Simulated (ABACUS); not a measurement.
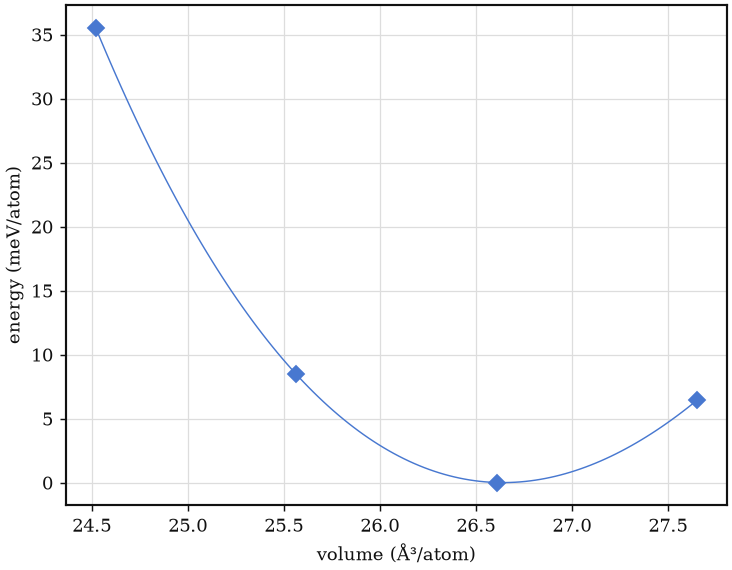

The figure shows the energy against volume.

How it was computed, with ABACUS 3.10.1: DFT in plane waves or numerical atomic orbitals with pseudopotentials, no spin polarisation; energies at scaled volumes of the given cell, shape and fractions fixed, counted from the fit's minimum, third-order Birch-Murnaghan fit. Level: r2SCAN.

For which of these solids was it computed?
A. PbS, Fm-3m (No. 225)
B. BN, P6_3/mmc (No. 194)
C. Al, Fm-3m (No. 225)

Answer. A, PbS: energy from 0.01 meV/atom to 35.54 meV/atom, V0 26.64 Å³/atom, B0 57.7 GPa. The others give: BN, energy from 2.36 meV/atom to 25.94 meV/atom, V0 8.954 Å³/atom, B0 232 GPa; Al, energy from 0.01 meV/atom to 24.36 meV/atom, V0 16.3 Å³/atom, B0 85.8 GPa.

For Al, limits of the calculation: coarse k mesh; home made orbitals; meta gga with model core.

For BN, limits of the calculation: shape and atomic fractions are frozen while scaling, which makes layered, chain and framework solids too stiff.

For PbS, limits of the calculation: home made orbitals; spin-orbit coupling left out, heavy elements.

Run times: 13 of the runs behind this (r2SCAN equation of state) needed 7.5 to 47 s of wall time each (median 13 s), on 4 MPI ranks of Intel Xeon 6975P-C (Granite Rapids) or Intel Xeon Platinum 8488C (Sapphire Rapids). Launch command of the longest: `OMP_NUM_THREADS=1 mpirun -np 4 abacus > log`. The hosts were shared with other jobs.
